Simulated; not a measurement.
# How Cu expands on heating

Copper (Cu, space group Fm3̄m, No. 225), a = 3.577 Å. Computed with r²SCAN phonons in the quasi-harmonic approximation.

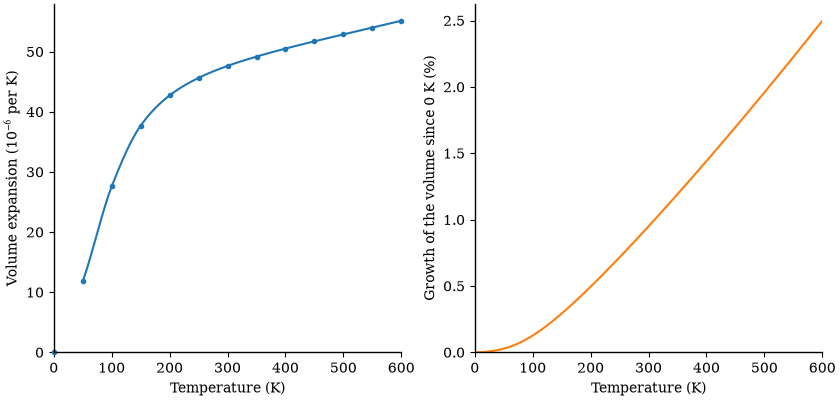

At 300 K the volume grows by 47.6 × 10⁻⁶ per kelvin, which is 15.9 × 10⁻⁶ for a length. From 0 to 600 K the volume grows by 2.50 % in all. These are quasi-harmonic values: phonons at several volumes, no other anharmonic effects.

Measured cost of this study's runs, whether or not they are used above (unnamed code, r2SCAN, Cu, 1 atom), all on 8 threads of Intel Xeon at 2.70GHz, shared host:

| run | k-mesh | cutoff | q-mesh | runs | wall time |
| --- | --- | --- | --- | --- | --- |
| SCF | 8×8×8 | 500 eV | – | 1 | 0.58 s |
| cell relaxation | 20×20×20 | 500 eV | – | 2 | 4.2 to 5.3 s each |
| DFPT phonons and thermal expansion | 20×20×20 | 580 eV | 4×4×4 | 1 | 1.5 h |
